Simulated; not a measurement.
Run report: K, elastic-constant calculation

The run: elastic-constant calculation of K (Im-3m, 1 atom in the cell). Method and program: DFT, r2SCAN, PAW with the program's default frozen-core files, scalar-relativistic; elastic constants from stresses of strained cells, no spin polarisation.

The structure derives from an entry of the Crystallography Open Database. It belongs to a series of runs on one base structure; here: at zero pressure. Figures and captions count atoms from 1; the log counts them from 0 in places.

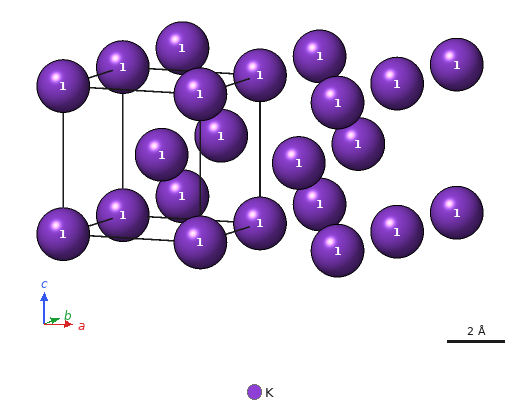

*The structure (spheres-only view of the cell 2 times as large as that of the calculation, set on its symmetry axes, repeated 2 × 2 × 1, seen slightly off an axis; atoms are numbered from 1 in the order of the input).*

Input file
```yaml
crystal:
  lattice:
    - [-2.67003574321, 2.67003574321, 2.67003574321]
    - [2.67003574321, -2.67003574321, 2.67003574321]
    - [2.67003574321, 2.67003574321, -2.67003574321]
  atoms:
    - { symbol: K, position: [0.0, 0.0, 0.0] }
kpoints:
  mp_grid: { grid: [16, 16, 16] }
scf:
  occupations: { method: fermi_dirac, width: 0.08 }
hamiltonian:
  xc: r2scan
  pseudopotentials: { kind: paw }
elastic:
  mode: relaxed_ion
  stencil: two_point
  amplitude: 0.005
```

Launch command:
```bash
dft run input.yaml --threads 1 --pin off --max-ram 3072MiB --backend cpu --events-out ev --progress --plain --runs-dir out
```

Output
```
Engine: dft, x86_64-unknown-linux-gnu
Pseudopotentials: kind: paw
Pseudopotential: K, paw, valence charge 9, recommended cutoff 500 eV (meta_gga), K.paw
Functional definition: r2SCAN
  parameter k0 = 0.174
  parameter k1 = 0.065
  parameter a1 = 4.9479
  exchange = r2scan_x(k0 = k0, k1 = k1, a1 = a1)
  correlation = r2scan_c
Crystal: 1 atoms, lattice volume = 76.140 Å³
Basis set: ecut = 500 eV, 1961 PW (Γ), exchange–correlation on 144×144×144 points (64 copies of the dense FFT grid, shifted against one another)
Bands: 9, of which v1, the nominal top of the filled ones, is band 5 counted from 1 (4 counted from 0)
Symmetry: 48 space group operations
Space group: Im-3m (ITA 229), of the structure as read, at distance tolerance 4.2e-5 Å
k-points: 145 of 4096
Non-local potential: K, projectors of the file, l = 0: 3, l = 1: 2, l = 2: 2
PAW form: soft (Blöchl's): semilocal exchange-correlation on the pseudo side does not see the compensation charge
PAW frozen core: K, regenerated for the run's functional (the file was generated under x = pbe(κ = 0.804, μ = 0.2195149727645171), c = pbe(β = 0.06672455060314922))
PAW one-centre angular grid: K, 302 points (default); XC on 160 Gauss nodes
Initial density: superposition of atomic densities (neutral atoms: chi_scale 0, normalization atom), corrected by the library's trained network
Initial wavefunctions: pseudopotential atomic-orbital guess
Functional: x = r2scan, c = r2scan; τ floored in thin density (d = 2e-4 eV/Å³)
SCF iter   1: F=—  HF=-1542.486148 eV  |F-HF|=—  |Δ(HF+E_count)|=         —  Δρ=2.20e-3  dr2=1.44e-3  dr2_τ=1.32e-4  ethr=1.77e-3  ⟨swp⟩=5.3  Hψ=9900  notcnv=0
preconditioner: auto → Kerker (q_TF=auto, 1.911 Å⁻¹)  [metal: Δε(μ)=0.025 eV  Ē_g=4.410 eV  σ=0.080 eV  W_gap=0.08  n_scr=12 (ndim 8)  ℏωp=4.3 eV  f_vac=0.000  D(μ)=0.72/eV (n_scr^D=0)]
SCF iter   2: F=—  HF=-1542.486019 eV  |F-HF|=—  |Δ(HF+E_count)|=   1.29e-4  Δρ=1.12e-3  dr2=3.98e-4  dr2_τ=1.86e-5  ethr=1.60e-5  ⟨swp⟩=2.4  Hψ=3615  notcnv=0
SCF iter   3: F=—  HF=-1542.486640 eV  |F-HF|=—  |Δ(HF+E_count)|=   6.22e-4  Δρ=1.91e-4  dr2=4.90e-5  dr2_τ=3.80e-6  ethr=4.42e-6  ⟨swp⟩=2.4  Hψ=2050  notcnv=0
SCF iter   4: F=—  HF=-1542.486681 eV  |F-HF|=—  |Δ(HF+E_count)|=   4.07e-5  Δρ=6.79e-5  dr2=6.57e-6  dr2_τ=1.79e-7  ethr=5.45e-7  ⟨swp⟩=2.6  Hψ=1861  notcnv=0
SCF iter   5: F=—  HF=-1542.486683 eV  |F-HF|=—  |Δ(HF+E_count)|=   2.29e-6  Δρ=1.27e-5  dr2=1.15e-7  dr2_τ=1.17e-8  ethr=7.30e-8  ⟨swp⟩=2.5  Hψ=1963  notcnv=0
SCF iter   6: F=—  HF=-1542.486683 eV  |F-HF|=—  |Δ(HF+E_count)|=   3.35e-8  Δρ=1.39e-6  dr2=1.39e-9  dr2_τ=8.88e-11  ethr=1.27e-9  ⟨swp⟩=2.0  Hψ=1857  notcnv=0
SCF iter   7: F=—  HF=-1542.486683 eV  |F-HF|=—  |Δ(HF+E_count)|=   3.16e-9  Δρ=3.04e-7  dr2=1.05e-10  dr2_τ=2.05e-12  ethr=1.55e-11  ⟨swp⟩=2.0  Hψ=1897  notcnv=0
SCF iter   8: F=—  HF=-1542.486683 eV  |F-HF|=—  |Δ(HF+E_count)|=  3.27e-10  Δρ=5.12e-8  dr2=3.09e-12  dr2_τ=4.69e-14  ethr=1.17e-12  ⟨swp⟩=2.0  Hψ=1857  notcnv=0
SCF iter   9: F=—  HF=-1542.486683 eV  |F-HF|=—  |Δ(HF+E_count)|=  6.82e-13  Δρ=1.53e-8  dr2=2.91e-13  dr2_τ=5.02e-15  ethr=3.43e-14 (applied; sched 1.00e-12)  ⟨swp⟩=2.0  Hψ=1857  notcnv=0
SCF iter  10: F=-1542.486683 eV  HF=-1542.486683 eV  |F-HF|=2.27e-13  |Δ(HF+E_count)|=  4.55e-13  Δρ=1.87e-9  dr2=2.66e-15  dr2_τ=2.54e-16  ethr=1.00e-12  ⟨swp⟩=4.3  Hψ=3941  notcnv=0
SCF 1 converged in 10 iterations: F = -1542.486683 eV  dr2 = 2.66e-15
  greatest PAW one-centre occupation: 0.990 electrons in one spin orbital (limit 2), on the K atom at site 0 (counted from 0), in its partial waves of l = 0
Initial density: handed on by an earlier stage of this run
Initial wavefunctions: those handed on with the density
iter 1 solved again at ethr=1.00e-12 eV; its pass at ethr=3.10e-3 eV (dr2=2.07e-15 eV) is discarded
SCF iter   1: F=—  HF=-1542.486683 eV  |F-HF|=—  |Δ(HF+E_count)|=         —  Δρ=1.88e-9  dr2=2.68e-15  dr2_τ=2.53e-16  ethr=1.00e-12  ⟨swp⟩=1.0  Hψ=9874  notcnv=0
preconditioner: auto → Kerker (q_TF=auto, 1.911 Å⁻¹)  [metal: Δε(μ)=0.026 eV  Ē_g=4.374 eV  σ=0.080 eV  W_gap=0.08  n_scr=12 (ndim 8)  ℏωp=4.3 eV  f_vac=0.000  D(μ)=0.73/eV (n_scr^D=0)]
SCF iter   2: F=-1542.486683 eV  HF=-1542.486683 eV  |F-HF|=2.27e-13  |Δ(HF+E_count)|=  4.55e-13  Δρ=1.10e-9  dr2=9.12e-16  dr2_τ=4.50e-17  ethr=1.00e-12  ⟨swp⟩=4.0  Hψ=3812  notcnv=0
SCF 2 converged in 2 iterations: F = -1542.486683 eV  dr2 = 9.12e-16
Crystal: 1 atoms, lattice volume = 75.759 Å³
Basis set: ecut = 500 eV, 1945 PW (Γ), exchange–correlation on 144×144×144 points (64 copies of the dense FFT grid, shifted against one another)
Symmetry: 16 space group operations
k-points: 349 of 4096
iter 1 solved again at ethr=4.30e-7 eV; its pass at ethr=3.10e-3 eV (dr2=3.87e-5 eV) is discarded
SCF iter   1: F=—  HF=-1542.486035 eV  |F-HF|=—  |Δ(HF+E_count)|=         —  Δρ=6.84e-5  dr2=4.11e-6  dr2_τ=2.10e-4  ethr=4.30e-7  ⟨swp⟩=3.4  Hψ=26996  notcnv=0
preconditioner: auto → Kerker (q_TF=auto, 1.913 Å⁻¹)  [metal: Δε(μ)=0.006 eV  Ē_g=4.391 eV  σ=0.080 eV  W_gap=0.02  n_scr=12 (ndim 8)  ℏωp=4.3 eV  f_vac=0.000  D(μ)=0.72/eV (n_scr^D=0)]
SCF iter   2: F=—  HF=-1542.486611 eV  |F-HF|=—  |Δ(HF+E_count)|=   5.76e-4  Δρ=2.19e-5  dr2=4.01e-7  dr2_τ=1.62e-7  ethr=4.56e-8  ⟨swp⟩=2.4  Hψ=5385  notcnv=0
SCF iter   3: F=—  HF=-1542.486612 eV  |F-HF|=—  |Δ(HF+E_count)|=   1.16e-6  Δρ=1.51e-5  dr2=2.37e-7  dr2_τ=7.57e-9  ethr=4.46e-9  ⟨swp⟩=2.0  Hψ=4792  notcnv=0
SCF iter   4: F=—  HF=-1542.486613 eV  |F-HF|=—  |Δ(HF+E_count)|=   1.07e-7  Δρ=7.44e-6  dr2=3.19e-8  dr2_τ=3.35e-9  ethr=2.63e-9  ⟨swp⟩=2.2  Hψ=4585  notcnv=0
SCF iter   5: F=—  HF=-1542.486613 eV  |F-HF|=—  |Δ(HF+E_count)|=   5.16e-8  Δρ=3.40e-6  dr2=8.41e-9  dr2_τ=7.83e-10  ethr=3.55e-10  ⟨swp⟩=2.6  Hψ=4554  notcnv=0
SCF iter   6: F=—  HF=-1542.486613 eV  |F-HF|=—  |Δ(HF+E_count)|=   2.13e-9  Δρ=1.99e-6  dr2=2.53e-9  dr2_τ=2.88e-10  ethr=9.35e-11  ⟨swp⟩=2.5  Hψ=4331  notcnv=0
SCF iter   7: F=—  HF=-1542.486613 eV  |F-HF|=—  |Δ(HF+E_count)|=   1.69e-9  Δρ=7.52e-7  dr2=4.24e-10  dr2_τ=3.81e-11  ethr=2.82e-11  ⟨swp⟩=2.5  Hψ=4752  notcnv=0
SCF iter   8: F=—  HF=-1542.486613 eV  |F-HF|=—  |Δ(HF+E_count)|=  2.21e-10  Δρ=2.58e-7  dr2=4.03e-11  dr2_τ=3.77e-12  ethr=4.71e-12  ⟨swp⟩=2.7  Hψ=4823  notcnv=0
SCF iter   9: F=—  HF=-1542.486613 eV  |F-HF|=—  |Δ(HF+E_count)|=  5.23e-11  Δρ=8.01e-8  dr2=4.34e-12  dr2_τ=3.87e-13  ethr=4.47e-13 (applied; sched 1.00e-12)  ⟨swp⟩=2.3  Hψ=4726  notcnv=0
SCF iter  10: F=—  HF=-1542.486613 eV  |F-HF|=—  |Δ(HF+E_count)|=  6.82e-12  Δρ=9.04e-9  dr2=1.18e-13  dr2_τ=3.07e-15  ethr=4.83e-14 (applied; sched 1.00e-12)  ⟨swp⟩=2.0  Hψ=4744  notcnv=0
SCF iter  11: F=-1542.486613 eV  HF=-1542.486613 eV  |F-HF|=0.00e0  |Δ(HF+E_count)|=    0.00e0  Δρ=1.50e-9  dr2=2.72e-15  dr2_τ=5.72e-17  ethr=1.00e-12  ⟨swp⟩=4.0  Hψ=8997  notcnv=0
SCF 3 converged in 11 iterations: F = -1542.486613 eV  dr2 = 2.72e-15
Crystal: 1 atoms, lattice volume = 76.520 Å³
iter 1 solved again at ethr=1.57e-11 eV; its pass at ethr=3.10e-3 eV (dr2=1.41e-9 eV) is discarded
SCF iter   1: F=—  HF=-1542.486706 eV  |F-HF|=—  |Δ(HF+E_count)|=         —  Δρ=2.71e-6  dr2=1.81e-9  dr2_τ=2.36e-8  ethr=1.57e-11  ⟨swp⟩=3.1  Hψ=27311  notcnv=0
preconditioner: auto → Kerker (q_TF=auto, 1.910 Å⁻¹)  [metal: Δε(μ)=0.001 eV  Ē_g=4.370 eV  σ=0.080 eV  W_gap=0.00  n_scr=12 (ndim 8)  ℏωp=4.2 eV  f_vac=0.000  D(μ)=0.73/eV (n_scr^D=0)]
SCF iter   2: F=—  HF=-1542.486706 eV  |F-HF|=—  |Δ(HF+E_count)|=   4.77e-7  Δρ=1.31e-6  dr2=2.52e-10  dr2_τ=3.16e-10  ethr=1.57e-11  ⟨swp⟩=3.2  Hψ=5787  notcnv=0
SCF iter   3: F=—  HF=-1542.486706 eV  |F-HF|=—  |Δ(HF+E_count)|=   1.71e-8  Δρ=7.90e-7  dr2=1.46e-10  dr2_τ=7.93e-11  ethr=2.80e-12  ⟨swp⟩=2.0  Hψ=4822  notcnv=0
SCF iter   4: F=—  HF=-1542.486706 eV  |F-HF|=—  |Δ(HF+E_count)|=   8.18e-9  Δρ=2.14e-7  dr2=1.51e-11  dr2_τ=4.54e-12  ethr=1.62e-12  ⟨swp⟩=2.0  Hψ=4829  notcnv=0
SCF iter   5: F=—  HF=-1542.486706 eV  |F-HF|=—  |Δ(HF+E_count)|=  3.67e-10  Δρ=6.59e-8  dr2=4.39e-12  dr2_τ=2.89e-13  ethr=1.68e-13 (applied; sched 1.00e-12)  ⟨swp⟩=2.0  Hψ=4789  notcnv=0
SCF iter   6: F=—  HF=-1542.486706 eV  |F-HF|=—  |Δ(HF+E_count)|=  6.14e-12  Δρ=2.39e-8  dr2=4.00e-13  dr2_τ=3.74e-14  ethr=4.88e-14 (applied; sched 1.00e-12)  ⟨swp⟩=2.6  Hψ=4479  notcnv=0
SCF iter   7: F=-1542.486706 eV  HF=-1542.486706 eV  |F-HF|=4.55e-13  |Δ(HF+E_count)|=  4.55e-13  Δρ=9.77e-9  dr2=6.45e-14  dr2_τ=7.41e-15  ethr=1.00e-12  ⟨swp⟩=4.1  Hψ=9397  notcnv=0
SCF 4 converged in 7 iterations: F = -1542.486706 eV  dr2 = 6.45e-14
Crystal: 1 atoms, lattice volume = 76.139 Å³
Symmetry: 8 space group operations
k-points: 621 of 4096
iter 1 solved again at ethr=2.66e-7 eV; its pass at ethr=3.10e-3 eV (dr2=2.39e-5 eV) is discarded
SCF iter   1: F=—  HF=-1542.486467 eV  |F-HF|=—  |Δ(HF+E_count)|=         —  Δρ=4.25e-5  dr2=1.20e-6  dr2_τ=7.07e-5  ethr=2.66e-7  ⟨swp⟩=3.1  Hψ=47771  notcnv=0
preconditioner: auto → Kerker (q_TF=auto, 1.911 Å⁻¹)  [metal: Δε(μ)=0.006 eV  Ē_g=4.382 eV  σ=0.080 eV  W_gap=0.02  n_scr=12 (ndim 8)  ℏωp=4.3 eV  f_vac=0.000  D(μ)=0.73/eV (n_scr^D=0)]
SCF iter   2: F=—  HF=-1542.486666 eV  |F-HF|=—  |Δ(HF+E_count)|=   1.99e-4  Δρ=1.62e-5  dr2=3.64e-7  dr2_τ=2.11e-8  ethr=1.33e-8  ⟨swp⟩=2.6  Hψ=8943  notcnv=0
SCF iter   3: F=—  HF=-1542.486667 eV  |F-HF|=—  |Δ(HF+E_count)|=   9.25e-7  Δρ=9.80e-6  dr2=1.95e-7  dr2_τ=6.07e-10  ethr=4.04e-9  ⟨swp⟩=2.5  Hψ=8448  notcnv=0
SCF iter   4: F=—  HF=-1542.486667 eV  |F-HF|=—  |Δ(HF+E_count)|=   7.19e-8  Δρ=9.57e-6  dr2=2.66e-8  dr2_τ=3.13e-9  ethr=2.17e-9  ⟨swp⟩=2.0  Hψ=7869  notcnv=0
SCF iter   5: F=—  HF=-1542.486667 eV  |F-HF|=—  |Δ(HF+E_count)|=   7.61e-8  Δρ=4.13e-6  dr2=5.66e-9  dr2_τ=7.53e-10  ethr=2.96e-10  ⟨swp⟩=2.7  Hψ=8487  notcnv=0
SCF iter   6: F=—  HF=-1542.486667 eV  |F-HF|=—  |Δ(HF+E_count)|=   9.55e-9  Δρ=1.70e-6  dr2=7.56e-10  dr2_τ=1.49e-10  ethr=6.29e-11  ⟨swp⟩=2.6  Hψ=8343  notcnv=0
SCF iter   7: F=—  HF=-1542.486667 eV  |F-HF|=—  |Δ(HF+E_count)|=   2.35e-9  Δρ=7.47e-7  dr2=1.51e-10  dr2_τ=2.74e-11  ethr=8.40e-12  ⟨swp⟩=2.1  Hψ=8307  notcnv=0
SCF iter   8: F=—  HF=-1542.486667 eV  |F-HF|=—  |Δ(HF+E_count)|=  5.51e-10  Δρ=2.14e-7  dr2=1.14e-11  dr2_τ=2.10e-12  ethr=1.68e-12  ⟨swp⟩=2.0  Hψ=8540  notcnv=0
SCF iter   9: F=—  HF=-1542.486667 eV  |F-HF|=—  |Δ(HF+E_count)|=  4.59e-11  Δρ=3.13e-8  dr2=2.45e-13  dr2_τ=4.67e-14  ethr=1.27e-13 (applied; sched 1.00e-12)  ⟨swp⟩=2.0  Hψ=8592  notcnv=0
SCF iter  10: F=-1542.486667 eV  HF=-1542.486667 eV  |F-HF|=2.27e-13  |Δ(HF+E_count)|=  1.36e-12  Δρ=5.73e-10  dr2=2.65e-16  dr2_τ=2.76e-17  ethr=1.00e-12  ⟨swp⟩=4.3  Hψ=16847  notcnv=0
SCF 5 converged in 10 iterations: F = -1542.486667 eV  dr2 = 2.65e-16
iter 1 solved again at ethr=1.97e-12 eV; its pass at ethr=3.10e-3 eV (dr2=1.77e-10 eV) is discarded
SCF iter   1: F=—  HF=-1542.486667 eV  |F-HF|=—  |Δ(HF+E_count)|=         —  Δρ=9.85e-7  dr2=1.98e-10  dr2_τ=2.08e-9  ethr=1.97e-12  ⟨swp⟩=3.0  Hψ=48673  notcnv=0
SCF iter   2: F=—  HF=-1542.486667 eV  |F-HF|=—  |Δ(HF+E_count)|=   3.69e-8  Δρ=4.65e-7  dr2=1.74e-11  dr2_τ=4.99e-11  ethr=1.97e-12  ⟨swp⟩=2.8  Hψ=9486  notcnv=0
SCF iter   3: F=—  HF=-1542.486667 eV  |F-HF|=—  |Δ(HF+E_count)|=   2.76e-9  Δρ=2.38e-7  dr2=6.47e-12  dr2_τ=1.09e-11  ethr=1.93e-13 (applied; sched 1.00e-12)  ⟨swp⟩=2.0  Hψ=8592  notcnv=0
SCF iter   4: F=—  HF=-1542.486667 eV  |F-HF|=—  |Δ(HF+E_count)|=  8.52e-10  Δρ=2.86e-8  dr2=4.88e-13  dr2_τ=1.28e-13  ethr=7.19e-14 (applied; sched 1.00e-12)  ⟨swp⟩=2.0  Hψ=8592  notcnv=0
SCF iter   5: F=-1542.486667 eV  HF=-1542.486667 eV  |F-HF|=9.09e-13  |Δ(HF+E_count)|=  1.11e-11  Δρ=9.27e-9  dr2=9.89e-14  dr2_τ=9.14e-15  ethr=1.00e-12  ⟨swp⟩=4.3  Hψ=16832  notcnv=0
SCF 6 converged in 5 iterations: F = -1542.486667 eV  dr2 = 9.89e-14
SCF converged after 2 iterations
Free energy (F): -1542.486683 eV
Harris-Foulkes:  -1542.486683 eV  (|F-HF|=2.27e-13)
Internal energy: -1542.471284 eV  (E = F + TS)
E sigma→0 (E₀):  -1542.478984 eV
Entropy (-TS):   -0.015399 eV (-15.399 meV/atom)
Fermi energy:    1.677053 eV
--- Per-component energies (eV) ---
  E_band       = -150.809615
  E_kinetic    = 252.173340
  E_local      = -761.570661  (includes V_loc(G=0)·N_el)
  E_nonlocal   = 12.761110
  E_hartree    = 271.909892
  E_xc         = -132.216998
  E_vxc        = -184.007577  (∫ρ·V_xc dr)
  E_paw        = -787.893526  (= ΣΔE_a)
  E_vpaw       = -25.167447  (= ΣTr[D̂ρ^β])
  E_aug_tail   = -0.000002  (compensation charges beyond the density's cutoff)
  E_vtau       = 11.181836  (kinetic-family band-sum trace: ∫τ·v_τ [+ j·A + Jᵃ·Aᵃ] dr)
  E_ewald      = -397.438255
  E_core_change = -0.196185  (= ΣΔE_core)
  E_smearing   = -0.015399  (= −TS)
  E_closure    = 0.000000  (closes the sum)
  Σ components = -1542.486683   (vs F -1542.486683, Δ=0.00e0)
--- Forces (eV/Å), atoms counted from 1 ---
  atom   1  K      0.00000000    -0.00000000     0.00000000
  max |Σ_I F_I| component: 8.15e-30 eV/Å
--- Stress (GPa, compression-positive) ---
        0.019569       0.000000      -0.000000
       -0.000000       0.019569       0.000000
       -0.000000       0.000000       0.019569
  P = ⅓ Tr σ = 0.0196 GPa (0.196 kbar)
--- Band table (eV; the first three rows and the last of 145) ---
  k-point 0: bands = ["-31.9298", "-14.6037", "-14.6037", "-14.6037", "-0.5813", "6.3927", "6.3927", "6.3927", "7.3231"]
  k-point 1: bands = ["-31.9296", "-14.6062", "-14.6045", "-14.6037", "-0.5308", "6.3142", "6.3189", "6.4313", "7.2080"]
  k-point 2: bands = ["-31.9292", "-14.6131", "-14.6068", "-14.6037", "-0.3804", "6.0034", "6.1303", "6.5468", "7.0746"]
  k-point 144: bands = ["-31.9232", "-14.6485", "-14.6485", "-14.6485", "3.4772", "3.4772", "5.3480", "5.3480", "5.3480"]
--- Elastic constants: 2 strain directions × 2 members + reference (group order 48) ---
  dense FFT box of the reference and of every strained cell: 36×36×36
  strains applied: 11, 23; error gains: componentwise 1.00 (the most a stress slope's error grows in a printed constant), spectral 1.73 (1 for all six strains in a standard setting)
  C = ∂σ_k/∂η_j (tension-positive GPa; Voigt order 11 22 33 23 13 12):
         4.008      3.238      3.238      0.000      0.000      0.000
         3.238      4.008      3.238     -0.000      0.000      0.000
         3.238      3.238      4.008     -0.000      0.000      0.000
         0.000     -0.000     -0.000      2.671     -0.000     -0.000
         0.000     -0.000      0.000      0.000      2.671     -0.000
        -0.000      0.000      0.000     -0.000      0.000      2.671
  reference stress σ⁰ (GPa):     -0.020     -0.020     -0.020     -0.000      0.000      0.000
  C* (energy form; C + prestress term) asymmetry max|C*_kj − C*_jk| = 1.776e-15 GPa — a small one proves nothing (zero by symmetry where the batch's group is 432, −43m or m−3m); a large one is finite-difference/SCF noise where every solve meets its electron count
  moduli (Voigt/Reuss/Hill, GPa): K = 3.49/3.49/3.49   G = 1.76/0.79/1.27   E = 3.41   ν = 0.337
  mechanically stable: yes (min eigenvalue of sym C = 0.77 GPa)
  strain η (Voigt 11):  stress-route row diagonal C_11 = 4.01 GPa, energy-path curvature d²(F+E_count+ΔE)/dδ²/Ω₀ = 4.01 GPa
         δ    σ_11 (GPa)             F (eV)   n_scf  n_hpsi   n_pw
    -5.000e-3      -0.0400       -1542.4866126      11   83435   1945   relax 0 steps, max|allowed force component| 0.00e0 eV/Å
     5.000e-3       0.0001       -1542.4867060       7   66194   1961   relax 0 steps, max|allowed force component| 0.00e0 eV/Å
  strain η (Voigt 23):  stress-route row diagonal C_44 = 2.67 GPa, energy-path curvature d²(F+E_count+ΔE)/dδ²/Ω₀ = 2.68 GPa
         δ    σ_23 (GPa)             F (eV)   n_scf  n_hpsi   n_pw
    -5.000e-3      -0.0134       -1542.4866672      10  140617   1961   relax 0 steps, max|allowed force component| 0.00e0 eV/Å
     5.000e-3       0.0134       -1542.4866672       5  100625   1961   relax 0 steps, max|allowed force component| 0.00e0 eV/Å
```

File elastic.tsv
```
# convention: tension-positive GPa; Voigt order 11 22 33 23 13 12; engineering shear strains; stresses and constants hold the Pulay correction, whose part of sigma0, of c and of each member's stress the lines and columns named pulay_correction_..._gpa give (of
# sigma0_gpa = -1.9569502945e-2 -1.9569502945e-2 -1.9569502945e-2 -3.1484636395e-17 1.4475694894e-18 0.0000000000e0
# pulay_correction_sigma0_gpa = -3.4950326689e-3 -3.4950326689e-3 -3.4950326689e-3 7.0682103975e-22 -1.4136420795e-21 -0.0000000000e0
# c_energy_asymmetry_gpa = 1.7763568394e-15
# group_order = 48
# error_gain_componentwise = 1.0000000000e0	error_gain_spectral = 1.7320508076e0
# k_voigt_gpa = 3.4945493980e0	k_reuss_gpa = 3.4945493980e0	k_hill_gpa = 3.4945493980e0
# g_voigt_gpa = 1.7567420580e0	g_reuss_gpa = 7.9112788336e-1	g_hill_gpa = 1.2739349707e0
# youngs_gpa = 3.4077120785e0	poisson = 3.3747489350e-1
# min_eigenvalue_gpa = 7.6966558545e-1	stable = true
# k	c_k1_gpa	c_k2_gpa	c_k3_gpa	c_k4_gpa	c_k5_gpa	c_k6_gpa	c_energy_k1_gpa	c_energy_k2_gpa	c_energy_k3_gpa	c_energy_k4_gpa	c_energy_k5_gpa	c_energy_k6_gpa	pulay_correction_c_k1_gpa	pulay_correction_c_k2_gpa	pulay_correction_c_k3_gpa	pulay_correction_c_k4_gpa	pu
```

Summary

- outcome: converged
- space group (tolerance 0.01 Å): Im-3m (229)
- electrons treated: 9
- free energy: −1542.4867 eV
- Fermi energy: 1.677 eV
- pressure: 0.02 GPa
- largest force (length of the vector): under 0.001 eV/Å
- hardware: 1 thread of Intel Xeon (Granite Rapids), 64 GiB of memory available, shared host
- wall time: 1.9 min
- peak memory: 1.1 GiB
